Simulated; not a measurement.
## Run report: Ta₂₇SN₂₆, geometry relaxation (part 1 of 3)

- system: Ta₂₇SN₂₆ (defect cell, 54 atoms in the cell)
- method: DFT PBE, scalar-relativistic, plane waves, PAW, spin-polarised

The structure derives from an entry of the Crystallography Open Database.

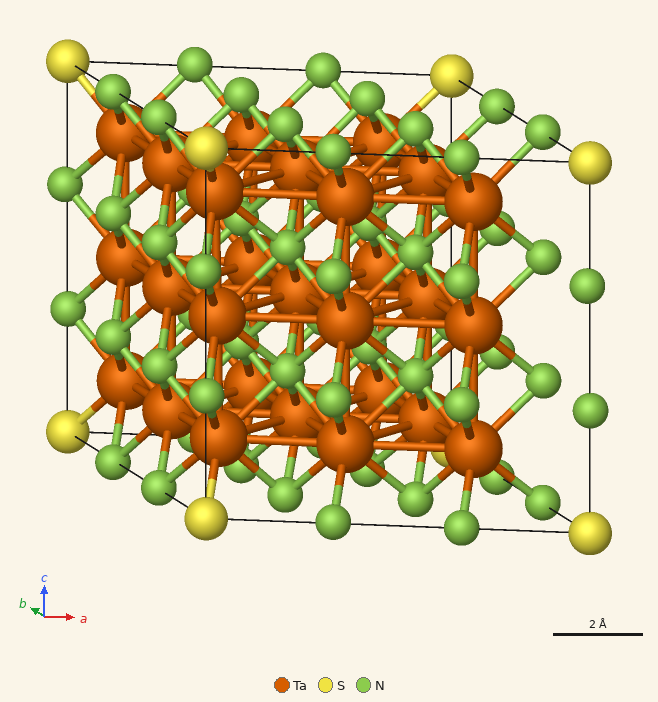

The input geometry (ball-and-stick view of the cell of the calculation, seen slightly off an axis). An atom can appear more than once, as a periodic image.

### Input
```yaml
crystal:
  lattice:
    - [8.814, 0.0, 0.0]
    - [-4.407, 7.633148, 0.0]
    - [0.0, 0.0, 8.649]
  atoms:
    - { symbol: Ta, position: [0.1144528505, 0.2217160679, 0.1703169549], spin: 0.5 }
    - { symbol: Ta, position: [0.111111, 0.222222, 0.5] }
    - { symbol: Ta, position: [0.1030316349, 0.2172331519, 0.8367448069], spin: 0.5 }
    - { symbol: Ta, position: [0.111111, 0.555556, 0.166667] }
    - { symbol: Ta, position: [0.111111, 0.555556, 0.5] }
    - { symbol: Ta, position: [0.111111, 0.555556, 0.833333] }
    - { symbol: Ta, position: [0.1131815667, 0.8900181785, 0.1676854691], spin: 0.5 }
    - { symbol: Ta, position: [0.111111, 0.888889, 0.5] }
    - { symbol: Ta, position: [0.1127815961, 0.8948994605, 0.8349489036], spin: 0.5 }
    - { symbol: Ta, position: [0.444444, 0.222222, 0.166667] }
    - { symbol: Ta, position: [0.444444, 0.222222, 0.5] }
    - { symbol: Ta, position: [0.444444, 0.222222, 0.833333] }
    - { symbol: Ta, position: [0.444444, 0.555556, 0.166667] }
    - { symbol: Ta, position: [0.444444, 0.555556, 0.5] }
    - { symbol: Ta, position: [0.444444, 0.555556, 0.833333] }
    - { symbol: Ta, position: [0.444444, 0.888889, 0.166667] }
    - { symbol: Ta, position: [0.444444, 0.888889, 0.5] }
    - { symbol: Ta, position: [0.444444, 0.888889, 0.833333] }
    - { symbol: Ta, position: [0.777778, 0.222222, 0.166667] }
    - { symbol: Ta, position: [0.777778, 0.222222, 0.5] }
    - { symbol: Ta, position: [0.777778, 0.222222, 0.833333] }
    - { symbol: Ta, position: [0.777778, 0.555556, 0.166667] }
    - { symbol: Ta, position: [0.777778, 0.555556, 0.5] }
    - { symbol: Ta, position: [0.777778, 0.555556, 0.833333] }
    - { symbol: Ta, position: [0.7815810587, 0.88800872, 0.1664753706], spin: 0.5 }
    - { symbol: Ta, position: [0.777778, 0.888889, 0.5] }
    - { symbol: Ta, position: [0.7821031828, 0.8946844849, 0.8366215177], spin: 0.5 }
    - { symbol: S, position: [0.0004653715, -0.0027602035, 8.01236e-05], spin: 0.5 }
    - { symbol: "N", position: [0.0016310522, -0.0021956741, 0.331529569] }
    - { symbol: "N", position: [-0.006410368, -0.0015769955, 0.6672886583] }
    - { symbol: "N", position: [-0.0019120019, 0.3328887968, 0.0044829862] }
    - { symbol: "N", position: [0.0, 0.333333, 0.333333] }
    - { symbol: "N", position: [0.0, 0.333333, 0.666667] }
    - { symbol: "N", position: [-0.0018257705, 0.6642943086, -0.0040857338] }
    - { symbol: "N", position: [0.0, 0.666667, 0.333333] }
    - { symbol: "N", position: [0.0, 0.666667, 0.666667] }
    - { symbol: "N", position: [0.3305975615, -0.0045925244, 0.0045394371] }
    - { symbol: "N", position: [0.333333, 0.0, 0.333333] }
    - { symbol: "N", position: [0.333333, 0.0, 0.666667] }
    - { symbol: "N", position: [0.3263651328, 0.3305020172, -0.0007423733] }
    - { symbol: "N", position: [0.333333, 0.333333, 0.333333] }
    - { symbol: "N", position: [0.333333, 0.333333, 0.666667] }
    - { symbol: "N", position: [0.333333, 0.666667, 0.0] }
    - { symbol: "N", position: [0.333333, 0.666667, 0.333333] }
    - { symbol: "N", position: [0.333333, 0.666667, 0.666667] }
    - { symbol: "N", position: [0.6665372898, -0.000314434, 0.0012598438] }
    - { symbol: "N", position: [0.666667, 0.0, 0.333333] }
    - { symbol: "N", position: [0.666667, 0.0, 0.666667] }
    - { symbol: "N", position: [0.666667, 0.333333, 0.0] }
    - { symbol: "N", position: [0.666667, 0.333333, 0.333333] }
    - { symbol: "N", position: [0.666667, 0.333333, 0.666667] }
    - { symbol: "N", position: [0.6600737115, 0.6630554322, 0.0038194353] }
    - { symbol: "N", position: [0.666667, 0.666667, 0.333333] }
    - { symbol: "N", position: [0.666667, 0.666667, 0.666667] }
magnetization:
  spin_polarized: true
basis:
  ecutwfc: 420
  fft_grid_basis: typed
kpoints:
  mp_grid: { grid: [3, 3, 2] }
hamiltonian:
  xc: pbe
  pseudopotentials: { kind: paw }
scf:
  occupations: { method: gaussian, width: 0.05 }
output:
  forces: true
  stress: false
  eigenvalues: false
  bader: false
  write_density: false
  volumetric_format: npy
  populations: true
relax:
  adjacent_minimum: "off"
  max_steps: 30
  f_tol: 0.05
```

Run as:
```bash
dft run input.yaml --threads 8 --pin off --max-ram 16384MiB --backend cpu --events-out ev --progress --plain --runs-dir out
```

### What the program printed
```
settings of this run that can trade accuracy for cost: output.eigenvalues: false. Do not mix this run's numbers with those of runs without the same settings; the input reference describes each key
Engine: dft, x86_64-unknown-linux-gnu
Pseudopotentials: kind: paw
Pseudopotential: Ta, paw, valence charge 13, recommended cutoff 420 eV (normal), Ta.paw
Pseudopotential: S, paw, valence charge 6, recommended cutoff 420 eV (normal), S.paw
Pseudopotential: N, paw, valence charge 5, recommended cutoff 420 eV (normal), N.paw
Functional definition: PBE
  parameter kappa = 0.804
  parameter beta = 0.06672455060314922
  exchange = pbe_x(kappa = kappa, mu = beta*pi^2/3)
  correlation = pbe_c(beta = beta)
Crystal: 54 atoms, lattice volume = 581.892 Å³
Basis set: ecut = 420 eV, 11435 PW (Γ), exchange–correlation on 120×120×120 points (8 copies of the dense FFT grid, shifted against one another)
Bands: 300, of which v1, the nominal top of the filled ones, is band 244 counted from 1 (243 counted from 0)
Symmetry: 1 space group operations
Space group: P1 (ITA 1), of the structure as read, at distance tolerance 8.3e-5 Å
Magnetic group: BNS 1.1 (UNI 1), of the structure as read, at distance tolerance 8.3e-5 Å
k-points: 10 of 18 (time reversal used)
Non-local potential: Ta, projectors of the file, l = 0: 3, l = 1: 2, l = 2: 2, l = 3: 1
Non-local potential: S, projectors of the file, l = 0: 2, l = 1: 2, l = 2: 2
Non-local potential: N, projectors of the file, l = 0: 2, l = 1: 2, l = 2: 1
PAW form: soft (Blöchl's): semilocal exchange-correlation on the pseudo side does not see the compensation charge
PAW one-centre angular grid: Ta, 590 points (default); XC on 64 Gauss nodes
PAW one-centre angular grid: S, 110 points (default); XC on 64 Gauss nodes
PAW one-centre angular grid: N, 110 points (default); XC on 64 Gauss nodes
Initial density: superposition of atomic densities (chi_scale 0.1, normalization cell, long waves kept (reshape's long-wave potential 0.17 eV rms))
Starting moments: Σ|m| = 3.5 μB on 7 of 54 sites
Initial wavefunctions: pseudopotential atomic-orbital guess
Functional: x = pbe(κ = 0.804, μ = 0.2195149727645171), c = pbe(β = 0.06672455060314922)
SCF iter   1: F=—  HF=-279107.822931 eV  |F-HF|=—  |Δ(HF+E_count)|=         —  Δρ=2.74e-2 (↑2.61e-2 ↓2.74e-2)  dr2=1.59e1  dr2_m=1.68e-1  M=0.646 μB ∫|m|=1.287 μB  β_m=0.30  ethr=3.10e-3  ⟨swp⟩=5.0  Hψ=22293  notcnv=0  defer=329
Mixer restart at iter 1: flushing history
preconditioner: auto → Kerker (q_TF=auto, 2.649 Å⁻¹)  [metal: Δε(μ)=0.040 eV  Ē_g=10.025 eV  σ=0.050 eV  W_gap=0.41  n_scr=198 (ndim 8)  ℏωp=25.3 eV  f_vac=0.000  D(μ)=4.51/eV (n_scr^D=20)]
spin=Collinear: Kerker preconditioning applied to the charge; magnetization (m = ρ↑ − ρ↓) channel mixes plain (no charge-response kernel on spin).
SCF iter   2: F=—  HF=-279110.308141 eV  |F-HF|=—  |Δ(HF+E_count)|=    2.49e0  Δρ=2.08e-2 (↑1.96e-2 ↓2.08e-2)  dr2=9.91e0  dr2_m=9.53e-2  M=0.616 μB ∫|m|=1.103 μB  β_m=0.65  ethr=3.10e-3  ⟨swp⟩=1.4  Hψ=6917  notcnv=0  defer=372
SCF iter   3: F=—  HF=-279113.343162 eV  |F-HF|=—  |Δ(HF+E_count)|=    3.04e0  Δρ=5.63e-3 (↑5.09e-3 ↓5.63e-3)  dr2=1.98e0  dr2_m=5.42e-3  M=0.363 μB ∫|m|=0.548 μB  β_m=0.70  ethr=2.04e-3  ⟨swp⟩=3.0  Hψ=8683  notcnv=0  defer=1005
SCF iter   4: F=—  HF=-279112.977972 eV  |F-HF|=—  |Δ(HF+E_count)|=   3.65e-1  Δρ=1.82e-3 (↑1.82e-3 ↓1.71e-3)  dr2=1.61e-1  dr2_m=9.04e-4  M=0.130 μB ∫|m|=0.213 μB  β_m=0.85  ethr=4.07e-4  ⟨swp⟩=2.9  Hψ=8223  notcnv=0  defer=984
SCF iter   5: F=—  HF=-279113.134883 eV  |F-HF|=—  |Δ(HF+E_count)|=         —  Δρ=7.30e-4 (↑7.30e-4 ↓6.41e-4)  dr2=1.58e-2  dr2_m=1.46e-4  M=0.030 μB ∫|m|=0.061 μB  β_m=0.85  ethr=3.31e-5  ⟨swp⟩=2.0  Hψ=8145  notcnv=0  defer=984
Mixer restart at iter 5: flushing history
SCF iter   6: F=—  HF=-279113.133140 eV  |F-HF|=—  |Δ(HF+E_count)|=   1.74e-3  Δρ=2.85e-4 (↑2.85e-4 ↓2.70e-4)  dr2=3.43e-3  dr2_m=2.68e-5  M=0.014 μB ∫|m|=0.029 μB  β_m=0.93  ethr=3.24e-6  ⟨swp⟩=2.0  Hψ=7983  notcnv=0  defer=984
SCF iter   7: F=—  HF=-279113.132918 eV  |F-HF|=—  |Δ(HF+E_count)|=   2.22e-4  Δρ=2.01e-4 (↑2.00e-4 ↓2.01e-4)  dr2=1.24e-3  dr2_m=1.54e-6  M=0.004 μB ∫|m|=0.008 μB  β_m=0.81  ethr=7.04e-7  ⟨swp⟩=2.0  Hψ=8714  notcnv=0  defer=984
SCF iter   8: F=—  HF=-279113.132815 eV  |F-HF|=—  |Δ(HF+E_count)|=   1.03e-4  Δρ=5.79e-5 (↑5.59e-5 ↓5.79e-5)  dr2=4.72e-4  dr2_m=2.80e-7  M=0.002 μB ∫|m|=0.004 μB  β_m=0.90  ethr=2.55e-7  ⟨swp⟩=2.0  Hψ=8466  notcnv=0  defer=984
SCF iter   9: F=—  HF=-279113.132757 eV  |F-HF|=—  |Δ(HF+E_count)|=   5.80e-5  Δρ=2.73e-5 (↑2.73e-5 ↓2.67e-5)  dr2=3.83e-5  dr2_m=8.41e-9  M=0.000 μB ∫|m|=0.001 μB  β_m=0.95  ethr=9.69e-8  ⟨swp⟩=2.0  Hψ=7676  notcnv=0  defer=984
SCF iter  10: F=-279113.132765 eV  HF=-279113.132767 eV  |F-HF|=2.40e-6  |Δ(HF+E_count)|=   1.04e-5  Δρ=8.88e-6 (↑8.88e-6 ↓8.22e-6)  dr2=2.86e-6  dr2_m=5.68e-9  M=-0.000 μB ∫|m|=0.000 μB  ethr=7.86e-9  ⟨swp⟩=1.1  Hψ=14664  notcnv=0
WARN: the starting moments were not kept: the SCF closed with an absolute magnetisation of 4.9e-4 μB, where they sum to 3.5 μB in size (7 sites). That is at most 0.1 of that sum. Measured as dr2_m measures the in/out step, that magnetisation stands 2.6e-9 eV from none, at or under the dr2_threshold of 6.3e-5 eV: it is no larger than a step whose dr2_m would equal this threshold. The system may hold no moment; this SCF shows only that its start led to no more than that. To try another start: raise the starting moments (crystal.atoms[].spin, magnetization.per_species, magnetization.initial_magnetization, or on a non-collinear deck that types none of these the spinor_matrix: blocks that start its atoms; where the total moment is fixed, keep their sum and leave initial_magnetization as it is; typed ones take the place of any that the run laid by itself, positive ones on a crystal's lanthanoids without a Hubbard term where scf.initial_density.shell_occupations: [] is typed) or, if the notice of its spin-set hold's release reads "site moments contracting" or "site moments show no strong build", lengthen the hold (scf.mixing.spin_hold: { on: { confirm: 4 } }). Each may lead to a state that holds a moment. A second SCF, from the converged charge density, with the starting moments and any scf.initial_density.shell_occupations laid on it anew, would have followed, and was not run: the deck does not ask for one (magnetization.retry_lost_moments is false, the default). To let it run, set magnetization.retry_lost_moments: true and run the deck again, where that key's refused combinations let it; where memory then withholds it, that run's warning says so.
SCF 1 converged in 10 iterations: F = -279113.132765 eV  dr2 = 2.86e-6
  greatest PAW one-centre occupation: 0.999 electrons in one spin orbital (limit 2), on the Ta atom at site 6 (counted from 0), in its partial waves of l = 0
relax step   1: F+E_penalty+E_count = -279113.13276488 eV  Δ(F+E_penalty+E_count) = +0.000e0 eV  max|allowed force component| = 5.032e0 eV/Å  Δτ_max = 0.0000 Å  (10 SCF iters, dr2 threshold 6.25e-5 eV, accepted)
Initial density: handed on by an earlier stage of this run
Starting moments: Σ|m| = 3.5 μB on 7 of 54 sites; this step starts from the density that it was given
Initial wavefunctions: those handed on with the density
iter 1 solved again at ethr=8.80e-4 eV; its pass at ethr=3.10e-3 eV (dr2=4.29e0 eV) is discarded
SCF iter   1: F=—  HF=-279115.069322 eV  |F-HF|=—  |Δ(HF+E_count)|=         —  Δρ=8.31e-3 (↑7.07e-3 ↓8.31e-3)  dr2=4.40e0  dr2_m=2.82e-2  M=-0.005 μB ∫|m|=0.094 μB  β_m=0.30  ethr=8.80e-4  ⟨swp⟩=1.0  Hψ=19750  notcnv=0  defer=905
preconditioner: auto → Resta (q_TF=auto, 2.649 Å⁻¹)  ε∞=7.6  [insulator: Δε(μ)=0.079 eV  Ē_g=9.857 eV  σ=0.050 eV  W_gap=0.73  n_scr=198 (ndim 8)  ℏωp=25.3 eV  f_vac=0.000  D(μ)=7.46/eV (n_scr^D=28)  ε∞_Penn≈7.6]
spin=Collinear: Resta preconditioning applied to the charge; magnetization (m = ρ↑ − ρ↓) channel mixes plain (no charge-response kernel on spin).
SCF iter   2: F=—  HF=-279115.067009 eV  |F-HF|=—  |Δ(HF+E_count)|=   2.31e-3  Δρ=5.38e-3 (↑4.52e-3 ↓5.38e-3)  dr2=1.60e0  dr2_m=1.50e-2  M=-0.004 μB ∫|m|=0.071 μB  β_m=0.52  ethr=8.80e-4  ⟨swp⟩=2.0  Hψ=6462  notcnv=0  defer=970
SCF iter   3: F=—  HF=-279114.972542 eV  |F-HF|=—  |Δ(HF+E_count)|=   9.45e-2  Δρ=1.30e-3 (↑1.22e-3 ↓1.30e-3)  dr2=5.55e-2  dr2_m=1.03e-3  M=-0.001 μB ∫|m|=0.022 μB  β_m=0.59  ethr=3.29e-4  ⟨swp⟩=3.0  Hψ=8831  notcnv=0  defer=976
SCF iter   4: F=—  HF=-279114.960486 eV  |F-HF|=—  |Δ(HF+E_count)|=   1.21e-2  Δρ=4.16e-4 (↑4.16e-4 ↓3.96e-4)  dr2=4.12e-3  dr2_m=3.17e-5  M=-0.000 μB ∫|m|=0.006 μB  β_m=0.72  ethr=1.14e-5  ⟨swp⟩=2.2  Hψ=9208  notcnv=0  defer=966
SCF iter   5: F=—  HF=-279114.963130 eV  |F-HF|=—  |Δ(HF+E_count)|=   2.64e-3  Δρ=1.37e-4 (↑1.37e-4 ↓1.37e-4)  dr2=5.02e-4  dr2_m=5.00e-7  M=0.000 μB ∫|m|=0.002 μB  β_m=0.69  ethr=8.46e-7  ⟨swp⟩=2.0  Hψ=8671  notcnv=0  defer=966
SCF iter   6: F=—  HF=-279114.963154 eV  |F-HF|=—  |Δ(HF+E_count)|=   2.40e-5  Δρ=3.94e-5 (↑3.67e-5 ↓3.94e-5)  dr2=3.21e-5  dr2_m=8.95e-8  M=0.000 μB ∫|m|=0.001 μB  β_m=0.82  ethr=1.03e-7  ⟨swp⟩=2.0  Hψ=8458  notcnv=0  defer=966
SCF iter   7: F=-279114.963164 eV  HF=-279114.963166 eV  |F-HF|=2.03e-6  |Δ(HF+E_count)|=   1.17e-5  Δρ=9.13e-6 (↑8.83e-6 ↓9.13e-6)  dr2=2.94e-6  dr2_m=1.03e-8  M=0.000 μB ∫|m|=0.000 μB  ethr=6.59e-9  ⟨swp⟩=1.6  Hψ=15440  notcnv=0
the starting moments were not kept: the SCF closed with an absolute magnetisation of 1.6e-4 μB, where they sum to 3.5 μB in size (7 sites). That is at most 0.1 of that sum. Measured as dr2_m measures the in/out step, that magnetisation stands 3.5e-10 eV from none, at or under the dr2_threshold of 1.0e-4 eV: it is no larger than a step whose dr2_m would equal this threshold.
SCF 2 converged in 7 iterations: F = -279114.963164 eV  dr2 = 2.94e-6
  greatest PAW one-centre occupation: 0.999 electrons in one spin orbital (limit 2), on the Ta atom at site 0 (counted from 0), in its partial waves of l = 0
relax step   2: F+E_penalty+E_count = -279114.96316398 eV  Δ(F+E_penalty+E_count) = -1.830e0 eV  max|allowed force component| = 1.456e0 eV/Å  Δτ_max = 0.1923 Å  (7 SCF iters, dr2 threshold 1.00e-4 eV, accepted)
SCF iter   1: F=—  HF=-279115.239759 eV  |F-HF|=—  |Δ(HF+E_count)|=         —  Δρ=2.45e-3 (↑2.15e-3 ↓2.45e-3)  dr2=3.21e-1  dr2_m=1.90e-3  M=-0.000 μB ∫|m|=0.025 μB  β_m=0.30  ethr=1.15e-3  ⟨swp⟩=4.0  Hψ=10021  notcnv=0  defer=990
preconditioner: auto → Resta (q_TF=auto, 2.649 Å⁻¹)  ε∞=7.6  [insulator: Δε(μ)=0.070 eV  Ē_g=9.882 eV  σ=0.050 eV  W_gap=0.68  n_scr=198 (ndim 8)  ℏωp=25.3 eV  f_vac=0.000  D(μ)=9.16/eV (n_scr^D=58)  ε∞_Penn≈7.6]
spin=Collinear: Resta preconditioning applied to the charge; magnetization (m = ρ↑ − ρ↓) channel mixes plain (no charge-response kernel on spin).
SCF iter   2: F=—  HF=-279115.230762 eV  |F-HF|=—  |Δ(HF+E_count)|=   9.00e-3  Δρ=1.59e-3 (↑1.38e-3 ↓1.59e-3)  dr2=1.10e-1  dr2_m=1.02e-3  M=-0.000 μB ∫|m|=0.018 μB  β_m=0.50  ethr=6.60e-5  ⟨swp⟩=1.3  Hψ=6936  notcnv=0  defer=990
SCF iter   3: F=—  HF=-279115.225024 eV  |F-HF|=—  |Δ(HF+E_count)|=   5.74e-3  Δρ=4.55e-4 (↑4.32e-4 ↓4.55e-4)  dr2=6.57e-3  dr2_m=9.00e-5  M=-0.000 μB ∫|m|=0.006 μB  β_m=0.62  ethr=2.25e-5  ⟨swp⟩=2.0  Hψ=8352  notcnv=0  defer=990
SCF iter   4: F=—  HF=-279115.223623 eV  |F-HF|=—  |Δ(HF+E_count)|=   1.40e-3  Δρ=1.07e-4 (↑1.07e-4 ↓1.06e-4)  dr2=2.42e-4  dr2_m=2.31e-7  M=-0.000 μB ∫|m|=0.001 μB  β_m=0.70  ethr=1.35e-6  ⟨swp⟩=2.0  Hψ=8585  notcnv=0  defer=990
SCF iter   5: F=—  HF=-279115.223922 eV  |F-HF|=—  |Δ(HF+E_count)|=   2.99e-4  Δρ=4.67e-5 (↑4.67e-5 ↓4.61e-5)  dr2=6.58e-5  dr2_m=4.35e-8  M=-0.000 μB ∫|m|=0.001 μB  β_m=0.79  ethr=4.96e-8  ⟨swp⟩=2.0  Hψ=8740  notcnv=0  defer=990
SCF iter   6: F=-279115.223953 eV  HF=-279115.223982 eV  |F-HF|=2.86e-5  |Δ(HF+E_count)|=   5.95e-5  Δρ=2.09e-5 (↑2.07e-5 ↓2.09e-5)  dr2=3.19e-5  dr2_m=5.67e-9  M=-0.000 μB ∫|m|=0.000 μB  ethr=1.35e-8  ⟨swp⟩=2.0  Hψ=17108  notcnv=0
the starting moments were not kept: the SCF closed with an absolute magnetisation of 1.4e-4 μB, where they sum to 3.5 μB in size (7 sites). That is at most 0.1 of that sum. Measured as dr2_m measures the in/out step, that magnetisation stands 3.0e-10 eV from none, at or under the dr2_threshold of 1.0e-4 eV: it is no larger than a step whose dr2_m would equal this threshold.
SCF 3 converged in 6 iterations: F = -279115.223953 eV  dr2 = 3.19e-5
  greatest PAW one-centre occupation: 0.999 electrons in one spin orbital (limit 2), on the Ta atom at site 26 (counted from 0), in its partial waves of l = 0
relax step   3: F+E_penalty+E_count = -279115.22395299 eV  Δ(F+E_penalty+E_count) = -2.608e-1 eV  max|allowed force component| = 1.698e-1 eV/Å  Δτ_max = 0.0521 Å  (6 SCF iters, dr2 threshold 1.00e-4 eV, accepted)
```

Run time: the run behind this (54 atoms in its input) took 11 min on 8 threads of AMD EPYC 7R43 (Zen 3), with a peak memory of 7 GiB. The host was shared, so the time is rough. The program was a development build.
